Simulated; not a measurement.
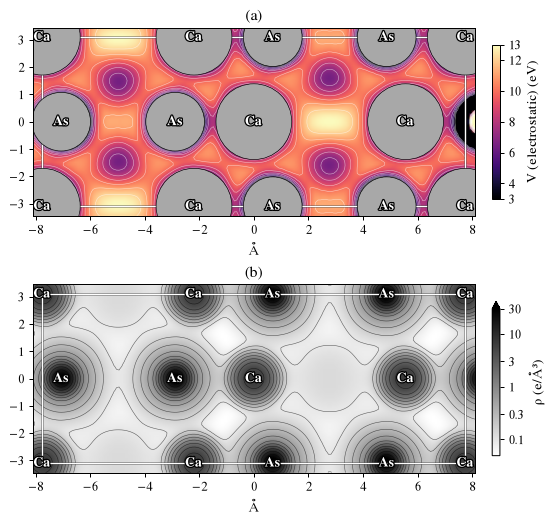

*Ca$_{2}$As. (a) electrostatic potential (local pseudopotential plus Hartree) felt by an electron; (b) valence charge density (pseudo) on the (110) plane of the conventional cell. Grey discs cover the atomic cores in the potential map.*

Space group I4/mmm; changed on purpose from its base cell (volume × 0.94, shape and atoms relaxed); computed pressure about 3 GPa in this cell.

Theory: DFT PBEsol, scalar-relativistic, plane waves, PAW.

Core electrons are frozen (PAW), and the valence fields are smoothed inside the atomic spheres.

```yaml
crystal:
  lattice:
    - [4.38015, 0.00000, 0.00000]
    - [0.00000, 4.38015, 0.00000]
    - [0.00000, 0.00000, 15.50317]
  atoms:
    - { symbol: Ca, position: [0.00000, 0.50000, 0.00000] }
    - { symbol: Ca, position: [0.50000, 0.00000, 0.50000] }
    - { symbol: Ca, position: [0.50000, 0.00000, 0.00000] }
    - { symbol: Ca, position: [0.00000, 0.50000, 0.50000] }
    - { symbol: Ca, position: [0.00000, 0.00000, 0.32075] }
    - { symbol: Ca, position: [0.50000, 0.50000, 0.82075] }
    - { symbol: Ca, position: [0.50000, 0.50000, 0.17925] }
    - { symbol: Ca, position: [0.00000, 0.00000, 0.67925] }
    - { symbol: As, position: [0.00000, 0.00000, 0.13465] }
    - { symbol: As, position: [0.50000, 0.50000, 0.63465] }
    - { symbol: As, position: [0.50000, 0.50000, 0.36535] }
    - { symbol: As, position: [0.00000, 0.00000, 0.86535] }
```

Describe what can be read from this map.

- The section cuts through Ca and As sites.
- Ca–As (2.89 Å): the density is about 0.22 e/Å³ at the midpoint.
- Ca–As (3.17 Å): the density is about 0.14 e/Å³ at the midpoint, with its minimum of 0.12 e/Å³ about 1.4 Å from Ca.
- Between the atoms the lowest density in this plane is 0.05 e/Å³.
- Outside the cores the potential energy rises away from the atoms and is highest about 2.2 Å from the nearest atoms; its zero is arbitrary.

Does the calculation give a band gap?

It is metallic or semimetallic at this level of theory: no gap opens.

The PBEsol fixed-volume relaxation behind this (6 atoms in its input) took 3.8 min (wall time) on one thread of Arm Neoverse V2, with a peak memory of 0.9 GiB. The command was `dft run input.yaml --threads 1 --pin off --max-ram 2560MiB --backend cpu --events-out ev --progress --plain --runs-dir out`. The host was shared with other jobs. The program was a development build.
